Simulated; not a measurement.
# The substitutional impurity B_N in AlN (P6_3mc) at charge −1, part 2 of 2

Aim: the structure, spin and electronic states of B_N in AlN (P6_3mc) with charge −1. The model is a cell of 72 host atoms with 1 N taken out and 1 B put in.

Plane-wave PAW DFT, r2SCAN; relaxation and single points of a defect supercell at fixed charge in a uniform background.

So far: Set-up; Geometry, r2SCAN.

### Step 3. Single point

Level of this step: plane-wave PAW DFT, r2SCAN; single point of a charged defect supercell on the structure relaxed with r2SCAN; PAW set soft_1.

The relaxed structure is kept and the sampling changed to a 2×2×2 shifted mesh. This run also reports how far each state near the gap is spread, and the spin density at the nuclei.

The sampling is now a 2×2×2 shifted mesh.

Input file qm1_M1.point/input.yaml:

```yaml
crystal:
  checkpoint: "../qm1_M1.relax.run"
  host: checkpoint
total_charge: -1
basis:
  ecutwfc: 500
  xc_grid: 2
hamiltonian:
  xc: r2scan
  pseudopotentials: { kind: paw, paw: { folder: soft_1 } }
kpoints:
  mp_grid: { grid: [2, 2, 2], shift: [0.5, 0.5, 0.5] }
magnetization:
  spin_polarized: true
  initial_magnetization: 1
  spin_locking: { lock_magnetization: hard }
scf:
  occupations: { method: fermi_dirac, width: 0.01 }
  max_iter: 80
output:
  forces: true
  eigenvalues: true
  charged_corrections:
    epsilon: [4.49, 4.49, 4.72]
    static_epsilon: [8.15, 8.15, 9.65]
    defect_position: [0.555556, 0.444444, 0.440398]
  eigenstates: { localisation: true }
  populations: true
  efg: {}
checkpoint:
  read: "../qm1_M1.relax.run"
  write: "../qm1_M1.point.run"
  compress: false
  write_wavefunctions: false
  write_every: 100000
```

Command:

```
> dft run input.yaml --threads 4 --pin off --max-ram 7536MiB --backend cpu --events-out ev --progress --plain --runs-dir out
```

Numbers of over 12 decimals in the logs are rounded to 6 here.

The log of the run:

```text
[...]
crystal.checkpoint: the structure is that of <dir>, a `relax` run, at its step 7: its result, under r2scan at a charge of -1 e; 72 atoms read, 0 with a starting moment; crystal.structure_sha256 for this input is
[...]
Crystal: 72 atoms, lattice volume = 748.907 Å³
Basis set: ecut = 500 eV, 18913 PW (Γ), exchange–correlation on 144×144×150 points (8 copies of the dense FFT grid, shifted against one another)
Bands: 216, of which v1, the nominal top of the filled ones, is band 144 counted from 1 (143 counted from 0)
Symmetry: 1 space group operations
[...]
k-points: 4 of 8 (time reversal used)
[...]
Stability of the state it starts from, as read at its close in the collinear treatment: not read, because the mixer in use, unlike msr1, does not test its closes by its own steps (another_mixer); its run was given moments
Starting moments: Σ|m| = 1 μB on 72 of 72 sites; this step starts from the density that it was given
[...]
SCF iter  11: F=-33180.709952 eV  HF=-33180.709952 eV  |F-HF|=1.29e-9  |Δ(HF+E_count)|=   2.64e-8  Δρ=7.57e-7 (↑6.68e-7 ↓7.57e-7)  dr2=8.93e-9  dr2_τ=8.17e-11  dr2_m=4.07e-10  M=1.000 μB ∫|m|=1.193 μB  ethr=1.60e-11  ⟨swp⟩=3.9  Hψ=3787  notcnv=0
SCF 1 converged in 11 iterations: F = -33180.709952 eV  dr2 = 8.93e-9
[...]
this state was not tested for a lower state beside it, because the mixer in use, unlike msr1, does not test its closes by its own steps (another_mixer; see scf.mixing.algorithm and scf.lower_state_search)
SCF converged after 11 iterations
Magnetization: 1.0000 μB (144.0000 up, 143.0000 down)
Absolute magnetization: 1.1971 μB (∫|ρ↑−ρ↓|, with the PAW one-centre terms)
[...]
Per-site moments (μB) at R_I (Å): [(-0.000155951, 0.780328), (-2.1625466676138563e-5, 0.774939), (0.010279, 0.763402), [... 69 left out ...]
Free energy (F): -33180.709952 eV
[...]
Internal energy: -33180.709952 eV  (E = F + TS)
E sigma→0 (E₀):  -33180.709952 eV
Fermi energy:    9.369649 (↑ 10.604609, ↓ 9.369649) eV
[...]
--- Forces (eV/Å), atoms counted from 1 ---
  atom   1  Al     0.02819527    -0.01935441    -0.08196205
  atom   2  Al    -0.07614482     0.07323566    -0.00742081
  [... 23 atoms left out ...]
  atom  26  Al     0.03711910     0.03098430     0.09272682
  atom  27  N      0.01100013    -0.02546914     0.02361192
  atom  28  N     -0.06771267     0.00414960     0.03313478
  [... 4 atoms left out ...]
  atom  33  Al     0.15089272     0.00345979     0.00748689
  atom  34  Al    -0.03276126    -0.10278346     0.05536566
  atom  35  B     -0.09445624     0.07919373    -0.03926947
  [... 1 atom left out ...]
  atom  37  Al    -0.02468942    -0.01252077    -0.04964585
  [... 2 atoms left out ...]
  atom  40  N     -0.08752872     0.08342885     0.10390945
  [... 2 atoms left out ...]
  atom  43  N      0.06344236    -0.01592909     0.01260199
  [... 14 atoms left out ...]
  atom  58  Al     0.09004203    -0.15435618    -0.08436248
  [... 14 atoms left out ...]
  max |Σ_I F_I| component: 3.64e-3 eV/Å
--- PAW observables at the nuclei: V_zz in 10²¹ V/m², potentials from the cell's mean, atoms counted from 1 ---
  [... 50 lines on atoms farther from the defect left out ...]
  atom  26  Al V_zz =    -2.008926   η = 0.2644   by run symmetry: allowed
            electrostatic potential = -1231.689081 V   contact ρ = 10109.437899 e/Å³   contact ρ_s (e/Å³): all electrons +0.511293, valence +0.479570
  atom  27  N  V_zz =    -0.646848   η = 0.5314   by run symmetry: allowed
[...]
atom  28  N  V_zz =    +0.369070   η = 0.1650   by run symmetry: allowed
[...]
atom  33  Al V_zz =    -1.554652   η = 0.7387   by run symmetry: allowed
[...]
atom  34  Al V_zz =    +1.413825   η = 0.6377   by run symmetry: allowed
[...]
atom  35  B  V_zz =    +2.569457   η = 0.1692   by run symmetry: allowed
[...]
atom  37  Al V_zz =    +1.770041   η = 0.1229   by run symmetry: allowed
[...]
atom  40  N  V_zz =    +0.179760   η = 0.2768   by run symmetry: allowed
[...]
atom  43  N  V_zz =    -0.531933   η = 0.4793   by run symmetry: allowed
[...]
atom  58  Al V_zz =    -2.865540   η = 0.3580   by run symmetry: allowed
[...]
F Makov-Payne    = n/a  (the rows are of the electrons' constant alone; dft place-levels tells what screens the charge)
[...]
--- Band table (eV; the first three rows and the last of 8) ---
[...]
[... further k-points left out ...]
--- Löwdin populations: 72 sites ---
  site symbol       q [e]    m [muB]
     0     Al      1.8651    -0.0021
     1     Al      1.8584    -0.0001
  [... 23 atoms left out ...]
    25     Al      1.9657     0.0303
    26      N      6.0643     0.0375
    27      N      6.0569     0.0483
  [... 4 atoms left out ...]
    32     Al      1.9731     0.0231
    33     Al      1.9537     0.0609
    34      B      4.2794     0.6524
  [... 1 atom left out ...]
    36     Al      1.8618    -0.0034
  [... 2 atoms left out ...]
    39      N      6.0635     0.0414
  [... 2 atoms left out ...]
    42      N      6.0665     0.0339
  [... 14 atoms left out ...]
    57     Al      1.9766     0.0028
  [... 14 atoms left out ...]
  spilling = 0.008490 (of n_electrons = 287.000000)
```

Elapsed: 6.2 min, on 4 threads of Arm Neoverse N1, shared host; peak memory 4.5 GiB; 23 min of CPU time.

Under r2SCAN at a 2×2×2 shifted mesh the largest force component on this structure is 0.15 eV/Å, so it isn't at rest in these settings.

From eigenstates.tsv, first k-point; energies on the run's zero. The participation number counts the atoms that a state is spread over, of 72; bands count from 0.

```tsv
spin	band	energy (eV)	occupation	participation	largest share on	share
down	137	6.435	1.00	42.8	N60	0.04
down	138	6.485	1.00	38.2	N40	0.04
down	139	6.497	1.00	30.8	N39	0.10
down	140	6.602	1.00	42.8	N39	0.05
down	141	8.651	1.00	4.9	B35	0.42
down	142	8.722	1.00	4.9	B35	0.42
down	143	9.864	0.00	4.9	B35	0.42
down	144	12.800	0.00	66.8	Al17	0.02
down	145	12.844	0.00	68.6	Al1	0.02
down	146	13.066	0.00	65.2	Al49	0.03
down	147	13.092	0.00	64.8	Al65	0.03
up	138	6.475	1.00	39.4	N43	0.04
up	139	6.484	1.00	33.5	N39	0.09
up	140	6.591	1.00	43.2	N39	0.04
up	141	8.057	1.00	4.7	B35	0.43
up	142	8.513	1.00	5.0	B35	0.42
up	143	8.568	1.00	4.8	B35	0.43
up	144	12.796	0.00	66.9	Al17	0.02
up	145	12.829	0.00	68.8	Al1	0.02
up	146	13.054	0.00	66.1	Al6	0.02
up	147	13.072	0.00	65.7	Al65	0.03
up	148	13.123	0.00	65.0	Al9	0.03
```

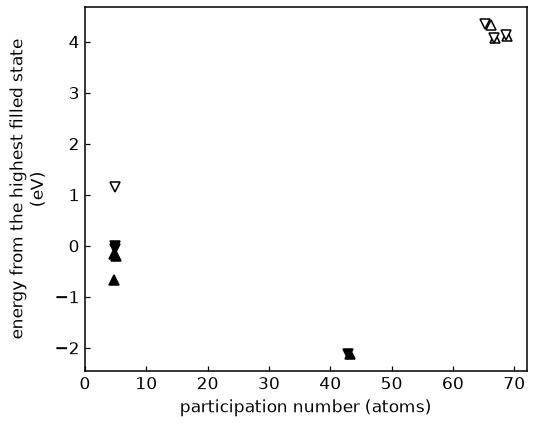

States next to the filling edge at the first k-point: energy against spread. Filled marks are occupied, open marks empty; triangles up and down are the spins.

Under r2SCAN at the first k-point of a 2×2×2 shifted mesh, the highest filled state is spin down, spread over 5 of 72 atoms, and the lowest empty one, 1.14 eV above it, is spin down, spread over 5 of 72 atoms.

Valence electrons by atom (Löwdin), nearest atoms first, with the excess over far atoms of the same element, which can also hold differences between inequivalent host sites (the log counts sites from 0):

```tsv
atom	distance from the centre (Å)	electrons	excess
B35	0.06	4.279	-
Al34	1.94	1.954	0.082
Al33	1.96	1.973	0.101
Al26	1.99	1.966	0.094
Al58	1.99	1.977	0.104
Al37	2.96	1.862	-0.010
N40	3.08	6.064	-0.012
N28	3.09	6.057	-0.019
```

The largest moments in the atoms' spheres: B35 0.27, N28 0.04, N40 0.03, N27 0.03, N43 0.03, Al34 0.02 μB.

Isotropic hyperfine couplings from the contact spin densities (Fermi contact term with core polarisation, no dipolar part), the largest:

```tsv
atom	isotope	distance from the centre (Å)	contact spin density (e/Å³)	A (MHz)
Al34	27Al	1.94	0.938	162.0
Al26	27Al	1.99	0.511	88.3
Al33	27Al	1.96	0.284	49.0
B35	11B	0.06	0.109	23.3
Al42	27Al	4.78	0.106	18.2
N28	14N	3.09	0.236	11.3
Al30	27Al	4.76	0.0610	10.5
N40	14N	3.08	0.209	10.0
Al58	27Al	1.99	-0.0537	-9.3
N27	14N	3.13	0.188	9.0
```

From the caveats of place-levels on the r2SCAN run of this state at a 2×2×2 shifted mesh, each cut to its opening words:

- charge −1 (1 μB): its displacements don't fall off away from the defect: farther atoms stand 0.017 Å off the host's places
- charge −1 (1 μB): flagged: stability check not made

### Step 4. Summary of results

```
charge                                                                 : −1
total moment                                                           : 1.00 μB, locked in the input
energy gained in the first finished relaxation of this state as set up : 2.71 eV, from the randomly displaced start
largest displacement from the ideal sites                              : 0.13 Å
neighbours of B35                                                      : Al 1.95, Al 1.96, Al 1.97, Al 2.00, Al 2.92, N 3.08, N 3.09, N 3.11, N 3.11, N 3.12 Å
correction by place-levels, image charge and alignment (r2SCAN)        : 0.25 eV
move of B35 off its site                                               : 0.06 Å
highest filled state at the first k-point                              : spin down, spread over 5 of 72 atoms
lowest empty state at the first k-point                                : 1.14 eV above it, spin down, spread over 5 of 72 atoms
```

What this shows: At charge −1 the cell relaxes by 2.71 eV from its start (a figure that depends in part on that start) in its first finished relaxation; after the last one (r2SCAN) atoms stand up to 0.13 Å from the ideal sites; at the first k-point the highest filled state is spread over 5 of 72 atoms and the lowest empty one lies 1.14 eV above it. place-levels (r2SCAN) holds charge −1 at 1 μB, and puts (0/−1) at 2.35 eV and (−1/−2) at 3.21 eV above the valence top, with a gap of 4.88 eV. The energy fell by 2.712 eV from the randomly displaced start; against the sites as typed, Al26 ends farthest off, by 0.13 Å, once the mean shift is taken out. Against a neutral run at the same places, place-levels reads the difference in charge as narrow (1.25 Å where it is widest against the cell, wide from 1.40 Å); the carrier so read can be that of either run. Limits: r2SCAN makes the gap too small and tends to spread out bound carriers; force components of up to 0.15 eV/Å remain in a run at the final settings.

[Logs are printed without paths, hosts, clocks, repeated set-up lines and the standing remarks that a program may print on its own settings, such as how far it seeks lower states.]

[Hosts, paths, dates, database ids (printed as entryN), source tags and the programs' standing remarks are cut or masked in the printed files.]

[A defect's name tells the site on which it was built; relaxed atoms can leave that site.]

[For some hosts the program warned that the k-mesh of the response run may be too coarse for force constants and the static dielectric constant; such warnings are not shown here.]
